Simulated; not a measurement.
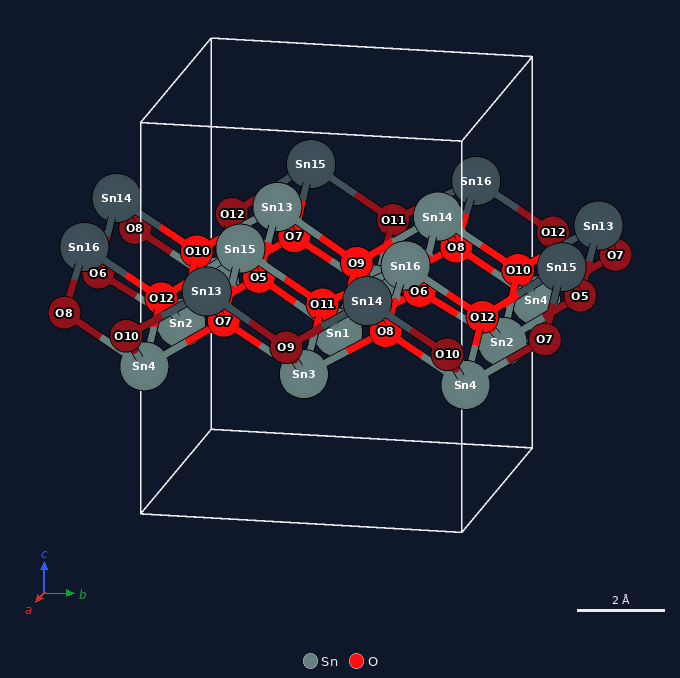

**Figure 1.** The input geometry (ball-and-stick view of the cell of the calculation, with the vacuum cut short, seen slightly off an axis; neighbours outside the cell are drawn fainter; atoms are numbered from 1 in the order of the input). An atom can appear more than once, as a periodic image. Near neighbours in the periodic cell (some may lie outside the picture): Sn has 4 O at 2.15 to 2.32 Å; O has 4 Sn at 2.15 to 2.32 Å.

Single-point calculation of SnO (part 1 of 2)

The run: single-point calculation of SnO (slab, 16 atoms in the cell). Method and program: DFT PBE+D3(BJ), scalar-relativistic, plane waves, PAW, spin-polarised.

The structure derives from an entry of the Crystallography Open Database. It belongs to a series of runs on one base structure; here: the slab alone at its places under the adsorbate. Figures and captions count atoms from 1; the log counts them from 0 in places.

## What the program printed
```
Engine: dft, x86_64-unknown-linux-gnu
Pseudopotentials: kind: paw
Pseudopotential: Sn, paw, valence charge 14, recommended cutoff 420 eV (normal), Sn.paw
Pseudopotential: O, paw, valence charge 6, recommended cutoff 420 eV (normal), O.paw
Functional definition: PBE
  parameter kappa = 0.804
  parameter beta = 0.06672455060314922
  exchange = pbe_x(kappa = kappa, mu = beta*pi^2/3)
  correlation = pbe_c(beta = beta)
Crystal: 16 atoms, lattice volume = 1339.014 Å³
Basis set: ecut = 600 eV, 44607 PW (Γ), exchange–correlation on 128×128×384 points (8 copies of the dense FFT grid, shifted against one another)
Bands: 97, of which v1, the nominal top of the filled ones, is band 80 counted from 1 (79 counted from 0)
Symmetry: 1 space group operations
k-points: 10 of 16 (time reversal used)
Non-local potential: Sn, projectors of the file, l = 0: 2, l = 1: 2, l = 2: 2, l = 3: 2
Non-local potential: O, projectors of the file, l = 0: 2, l = 1: 2, l = 2: 1
PAW form: soft (Blöchl's): semilocal exchange-correlation on the pseudo side does not see the compensation charge
PAW one-centre angular grid: Sn, 590 points (default); XC on 64 Gauss nodes
PAW one-centre angular grid: O, 110 points (default); XC on 64 Gauss nodes
Initial density: superposition of atomic densities (neutral atoms: chi_scale 0, normalization atom)
Starting moments: Σ|m| = 0.24 μB on 2 of 16 sites
Initial wavefunctions: pseudopotential atomic-orbital guess
Functional: x = pbe(κ = 0.804, μ = 0.2195149727645171), c = pbe(β = 0.06672455060314922)
SCF iter   1: F=—  HF=-52751.623770 eV  |F-HF|=—  |Δ(HF+E_count)|=         —  Δρ=3.23e-2 (↑3.11e-2 ↓3.23e-2)  dr2=6.58e1  dr2_m=1.89e-2  M=0.000 μB ∫|m|=0.056 μB  β_m=0.30  ethr=3.10e-3  p=-0.000 e·Å  D=-7.73e-8 V/Å  ΔV_dip=0.00 eV  dr2_dipole=1.79e-3  V_vac-E_F(+/−)=5.59/5.59 eV  ⟨swp⟩=7.9  Hψ=8129  notcnv=0  defer=10
efield: sawtooth ramp at fractional position 0.9610 (placed from the atoms, in the widest stretch of the axis that holds none; the zero of the levels goes with the place), width 0.0400; the density the first Hamiltonian is built on has a dipole p = -0.000 e·Å; the dipole correction subtracts the counter field D = -7.73e-8 V/Å, which shifts the + side's vacuum level by +0.00 eV against the − side's; the planar-averaged density in the ramp window peaks in size at 2.8e-7 e/Å³
preconditioner: auto → Resta (q_TF=auto, 1.915 Å⁻¹)  ε∞=1.5  [insulator: Δε(μ)=3.565 eV  Ē_g=18.272 eV  σ=0.050 eV  W_gap=1.00  n_scr=160 (ndim 8)  ℏωp=12.8 eV  f_vac=0.709  D(μ)=0.00/eV (n_scr^D=0)  ε∞_Penn≈1.5  vacuum switching on, ρ_ref=2.4e-2 e/Å³]
spin=Collinear: Resta preconditioning applied to the charge; magnetization (m = ρ↑ − ρ↓) channel mixes plain (no charge-response kernel on spin).
SCF iter   2: F=—  HF=-52735.664842 eV  |F-HF|=—  |Δ(HF+E_count)|=    1.60e1  Δρ=8.80e-3 (↑8.80e-3 ↓8.60e-3)  dr2=2.71e0  dr2_m=9.07e-3  M=0.000 μB ∫|m|=0.061 μB  β_m=0.30  ethr=3.10e-3  p=0.036 e·Å  D=4.81e-3 V/Å  ΔV_dip=-0.11 eV  dr2_dipole=4.69e-5  V_vac-E_F(+/−)=3.79/3.90 eV  ⟨swp⟩=4.3  Hψ=4282  notcnv=0  defer=212  κ⁻¹=1.0e0(r=1)
SCF iter   3: F=—  HF=-52735.304851 eV  |F-HF|=—  |Δ(HF+E_count)|=   3.60e-1  Δρ=5.98e-3 (↑5.98e-3 ↓5.86e-3)  dr2=1.15e0  dr2_m=5.25e-3  M=0.000 μB ∫|m|=0.048 μB  β_m=0.30  ethr=1.69e-3  p=0.030 e·Å  D=4.04e-3 V/Å  ΔV_dip=-0.09 eV  dr2_dipole=1.02e-6  V_vac-E_F(+/−)=3.83/3.92 eV  ⟨swp⟩=2.0  Hψ=2368  notcnv=0  defer=212  κ⁻¹=6.1e-3(r=2)
SCF iter   4: F=—  HF=-52735.167174 eV  |F-HF|=—  |Δ(HF+E_count)|=   1.38e-1  Δρ=1.79e-3 (↑1.79e-3 ↓1.58e-3)  dr2=8.20e-2  dr2_m=3.01e-3  M=0.000 μB ∫|m|=0.039 μB  β_m=0.30  ethr=7.19e-4  p=0.028 e·Å  D=3.74e-3 V/Å  ΔV_dip=-0.09 eV  dr2_dipole=3.51e-7  V_vac-E_F(+/−)=3.77/3.86 eV  ⟨swp⟩=2.6  Hψ=3264  notcnv=0  defer=212  κ⁻¹=3.2e-4(r=3)
SCF iter   5: F=—  HF=-52735.164615 eV  |F-HF|=—  |Δ(HF+E_count)|=   2.56e-3  Δρ=6.49e-4 (↑6.27e-4 ↓6.49e-4)  dr2=9.66e-3  dr2_m=1.77e-3  M=0.000 μB ∫|m|=0.031 μB  β_m=0.30  ethr=5.13e-5  p=0.028 e·Å  D=3.83e-3 V/Å  ΔV_dip=-0.09 eV  dr2_dipole=2.52e-7  V_vac-E_F(+/−)=3.71/3.80 eV  ⟨swp⟩=2.5  Hψ=3341  notcnv=0  defer=212  κ⁻¹=2.2e-4(r=4)
SCF iter   6: F=—  HF=-52735.168280 eV  |F-HF|=—  |Δ(HF+E_count)|=   3.67e-3  Δρ=3.61e-4 (↑3.35e-4 ↓3.61e-4)  dr2=1.29e-3  dr2_m=1.05e-3  M=0.000 μB ∫|m|=0.025 μB  β_m=0.30  ethr=6.04e-6  p=0.028 e·Å  D=3.78e-3 V/Å  ΔV_dip=-0.09 eV  dr2_dipole=3.68e-10  V_vac-E_F(+/−)=3.70/3.79 eV  ⟨swp⟩=2.0  Hψ=2272  notcnv=0  defer=212
Mixer restart at iter 6: flushing history
spin-set hold released at iteration 6 (site moments contracting): the magnetisation degrees of freedom join the quasi-Newton model from the next iteration; the mixer history was flushed
SCF iter   7: F=—  HF=-52735.168792 eV  |F-HF|=—  |Δ(HF+E_count)|=   5.11e-4  Δρ=2.76e-4 (↑2.49e-4 ↓2.76e-4)  dr2=6.21e-4  dr2_m=6.29e-4  M=0.000 μB ∫|m|=0.020 μB  β_m=0.65  ethr=8.06e-7  p=0.028 e·Å  D=3.78e-3 V/Å  ΔV_dip=-0.09 eV  dr2_dipole=7.37e-10  V_vac-E_F(+/−)=3.71/3.79 eV  ⟨swp⟩=1.9  Hψ=1970  notcnv=0  defer=212
density mixer auto → msr1: gapped (density of states about μ 0.02 of a free-electron gas's, 160 screened modes)
SCF iter   8: F=—  HF=-52735.169655 eV  |F-HF|=—  |Δ(HF+E_count)|=   8.63e-4  Δρ=1.10e-4 (↑1.10e-4 ↓5.22e-5)  dr2=3.58e-4  dr2_m=2.29e-5  M=0.000 μB ∫|m|=0.005 μB  β_m=0.56  ethr=3.88e-7  p=0.028 e·Å  D=3.76e-3 V/Å  ΔV_dip=-0.09 eV  dr2_dipole=1.53e-8  V_vac-E_F(+/−)=3.71/3.80 eV  ⟨swp⟩=2.0  Hψ=2528  notcnv=0  defer=212
SCF iter   9: F=—  HF=-52735.169606 eV  |F-HF|=—  |Δ(HF+E_count)|=   4.92e-5  Δρ=4.93e-5 (↑2.25e-5 ↓4.93e-5)  dr2=5.41e-5  dr2_m=7.77e-6  M=0.000 μB ∫|m|=0.003 μB  β_m=0.51  ethr=2.24e-7  p=0.028 e·Å  D=3.78e-3 V/Å  ΔV_dip=-0.09 eV  dr2_dipole=5.91e-10  V_vac-E_F(+/−)=3.71/3.80 eV  ⟨swp⟩=2.0  Hψ=2433  notcnv=0  defer=212
SCF iter  10: F=—  HF=-52735.169988 eV  |F-HF|=—  |Δ(HF+E_count)|=   3.83e-4  Δρ=1.45e-5 (↑1.09e-5 ↓1.45e-5)  dr2=1.73e-6  dr2_m=1.66e-6  M=0.000 μB ∫|m|=0.002 μB  β_m=0.68  ethr=3.38e-8  p=0.028 e·Å  D=3.78e-3 V/Å  ΔV_dip=-0.09 eV  dr2_dipole=4.43e-10  V_vac-E_F(+/−)=3.71/3.80 eV  ⟨swp⟩=2.0  Hψ=2697  notcnv=0  defer=212
SCF iter  11: F=—  HF=-52735.169990 eV  |F-HF|=—  |Δ(HF+E_count)|=   1.51e-6  Δρ=8.14e-6 (↑7.86e-6 ↓8.14e-6)  dr2=3.12e-6  dr2_m=1.05e-7  M=0.000 μB ∫|m|=0.000 μB  β_m=0.52  ethr=1.08e-9  p=0.028 e·Å  D=3.77e-3 V/Å  ΔV_dip=-0.09 eV  dr2_dipole=1.70e-9  V_vac-E_F(+/−)=3.71/3.80 eV  ⟨swp⟩=3.0  Hψ=3675  notcnv=0  defer=212
iter 12 did not close the SCF: its close was put off for a magnetic moment that had not settled (scf_convergence_deferred on its scf_iter line)
SCF iter  12: F=-52735.169989 eV  HF=-52735.169989 eV  |F-HF|=2.37e-8  |Δ(HF+E_count)|=   5.57e-7  Δρ=1.92e-6 (↑1.33e-6 ↓1.92e-6)  dr2=5.99e-8  dr2_m=1.61e-8  M=0.000 μB ∫|m|=0.000 μB  β_m=0.64  ethr=6.25e-11  p=0.028 e·Å  D=3.77e-3 V/Å  ΔV_dip=-0.09 eV  dr2_dipole=1.44e-11  V_vac-E_F(+/−)=3.71/3.80 eV  ⟨swp⟩=18.1  Hψ=11622  notcnv=0
iter 13 did not close the SCF: its close was put off for a magnetic moment that had not settled (scf_convergence_deferred on its scf_iter line)
SCF iter  13: F=-52735.169989 eV  HF=-52735.169989 eV  |F-HF|=4.08e-8  |Δ(HF+E_count)|=   5.50e-8  Δρ=9.99e-7 (↑9.04e-7 ↓9.99e-7)  dr2=5.14e-8  dr2_m=1.57e-9  M=0.000 μB ∫|m|=0.000 μB  β_m=0.53  ethr=3.74e-11  p=0.028 e·Å  D=3.78e-3 V/Å  ΔV_dip=-0.09 eV  dr2_dipole=1.48e-10  V_vac-E_F(+/−)=3.71/3.80 eV  ⟨swp⟩=2.9  Hψ=6809  notcnv=0
iter 14 did not close the SCF: its close was put off for a magnetic moment that had not settled (scf_convergence_deferred on its scf_iter line)
SCF iter  14: F=-52735.169989 eV  HF=-52735.169989 eV  |F-HF|=3.27e-9  |Δ(HF+E_count)|=   4.92e-9  Δρ=4.35e-7 (↑4.35e-7 ↓2.68e-7)  dr2=6.17e-9  dr2_m=3.42e-10  M=0.000 μB ∫|m|=0.000 μB  β_m=0.52  ethr=3.21e-11  p=0.028 e·Å  D=3.77e-3 V/Å  ΔV_dip=-0.09 eV  dr2_dipole=1.16e-12  V_vac-E_F(+/−)=3.71/3.80 eV  ⟨swp⟩=2.0  Hψ=5267  notcnv=0
SCF iter  15: F=-52735.169989 eV  HF=-52735.169989 eV  |F-HF|=3.93e-10  |Δ(HF+E_count)|=  4.37e-11  Δρ=1.02e-7 (↑9.51e-8 ↓1.02e-7)  dr2=3.26e-10  dr2_m=5.82e-11  M=0.000 μB ∫|m|=0.000 μB  ethr=3.86e-12  p=0.028 e·Å  D=3.77e-3 V/Å  ΔV_dip=-0.09 eV  dr2_dipole=2.40e-12  V_vac-E_F(+/−)=3.71/3.80 eV  ⟨swp⟩=1.0  Hψ=4437  notcnv=0
SCF 1 converged in 15 iterations: F = -52735.169989 eV  dr2 = 3.26e-10
  greatest PAW one-centre occupation: 0.994 electrons in one spin orbital (limit 2), on the Sn atom at site 15 (counted from 0), in its partial waves of l = 2
```

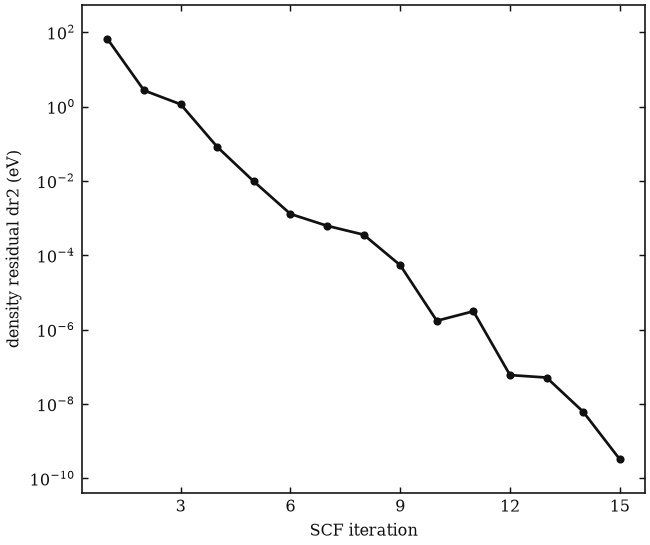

**Figure 2.** Convergence of the self-consistent field: density residual dr2 against the SCF iteration. The residual falls almost steadily, with no more than small rises.

```
WARN: the starting moments were not kept: the SCF closed with an absolute magnetisation of 1.7e-5 μB, where they sum to 0.24 μB in size (2 sites). That is at most 0.1 of that sum. Measured as dr2_m measures the in/out step, that magnetisation stands 1.2e-11 eV from none, at or under the dr2_threshold of 1.0e-7 eV: it is no larger than a step whose dr2_m would equal this threshold. The system may hold no moment; this SCF shows only that its start led to no more than that. To try another start: raise the starting moments (crystal.atoms[].spin, magnetization.per_species, magnetization.initial_magnetization, or on a non-collinear deck that types none of these the spinor_matrix: blocks that start its atoms; where the total moment is fixed, keep their sum and leave initial_magnetization as it is; typed ones take the place of any that the run laid by itself, positive ones on a crystal's lanthanoids without a Hubbard term where scf.initial_density.shell_occupations: [] is typed) or, if the notice of its spin-set hold's release reads "site moments contracting" or "site moments show no strong build", lengthen the hold (scf.mixing.spin_hold: { on: { confirm: 4 } }). Each may lead to a state that holds a moment. A second SCF, from the converged charge density, with the starting moments and any scf.initial_density.shell_occupations laid on it anew, would have followed, and was not run: the deck does not ask for one (magnetization.retry_lost_moments is false, the default). To let it run, set magnetization.retry_lost_moments: true and run the deck again, where that key's refused combinations let it; where memory then withholds it, that run's warning says so.
SCF converged after 15 iterations
Magnetization: 0.0000 μB (80.0000 up, 80.0000 down)
Absolute magnetization: 0.0000 μB (∫|ρ↑−ρ↓|, with the PAW one-centre terms)
Spin contamination: 0.0000 ħ² per cell (⟨S²⟩ above its minimum at these occupations)
Per-site moments (μB) at R_I (Å): [(-2.308225179234431e-8, 0.9174718583510422), (5.807077319523088e-11, 0.9197830441918098), (-4.339286196966173e-8, 0.9205876195853401), (-2.3526323860994706e-8, 0.9190359596512712), (-1.02324261040308e-7, 0.9197830441918098), (-4.040279801300294e-7, 0.8889239783970131), (-6.921257250853094e-7, 0.9190359596512712), (1.176485890956467e-6, 0.9215265661732013), (-6.949360536647998e-7, 0.9174718583510422), (-1.1621205064534925e-7, 0.9204720376729518), (1.1614444000646177e-6, 0.9182780760020836), (-3.7793511313780666e-7, 0.8880266742395753), (1.2497675414286883e-8, 0.9261632120176017), (-2.4163848531497056e-8, 0.9219499976817399), (-2.4497190537582948e-8, 0.9225470809733981), (-3.474360477801399e-8, 0.8880266742395753)]
Free energy (F): -52735.169989 eV
Harris-Foulkes:  -52735.169989 eV  (|F-HF|=3.93e-10)
Internal energy: -52735.169989 eV  (E = F + TS)
E sigma→0 (E₀):  -52735.169989 eV
Fermi energy:    -0.780838 eV
Dipole field:    D = 0.003775 V/Å  (p = 0.027936 e·Å, saw-weighted, corrected)
Work function:   Φ+ = 3.7133 eV   Φ− = 3.7999 eV
Levels:          The Fermi level and band energies are counted from a zero that moves with the ramp; work functions are not
--- Per-component energies (eV) ---
  E_band       = -2490.184938
  E_kinetic    = 2888.684164
  E_local      = -116223.072802  (includes V_loc(G=0)·N_el)
  E_nonlocal   = 127.789895
  E_hartree    = 57677.087073
  E_xc         = -3649.374630
  E_vxc        = -1518.050164  (∫ρ·V_xc dr)
  E_paw        = -34350.688279  (= ΣΔE_a)
  E_vpaw       = -3119.727865  (= ΣTr[D̂ρ^β])
  E_aug_tail   = 0.004807  (compensation charges beyond the density's cutoff)
  E_efield     = 0.000053  (sawtooth field / dipole correction)
  E_vefield    = 0.014364  (∫n·V_field dr)
  E_ewald      = 40796.595636
  E_disp       = -2.195907  (pairwise vdW)
  E_smearing   = -0.000000  (= −TS)
  E_closure    = -0.000000  (closes the sum)
  Σ components = -52735.169989   (vs F -52735.169989, Δ=0.00e0)
```

Time and hardware: the PBE+D3(BJ) single point behind this (16 atoms in its input) needed 59 s (wall time) on 4 threads of AMD EPYC 9R45 (Zen 5), with a peak memory of 5.7 GiB. Command: `dft run input.yaml --threads 4 --pin off --max-ram 8847MiB --backend cpu --events-out ev --progress --plain --runs-dir out`. The host was shared with other jobs. The program was a development build.
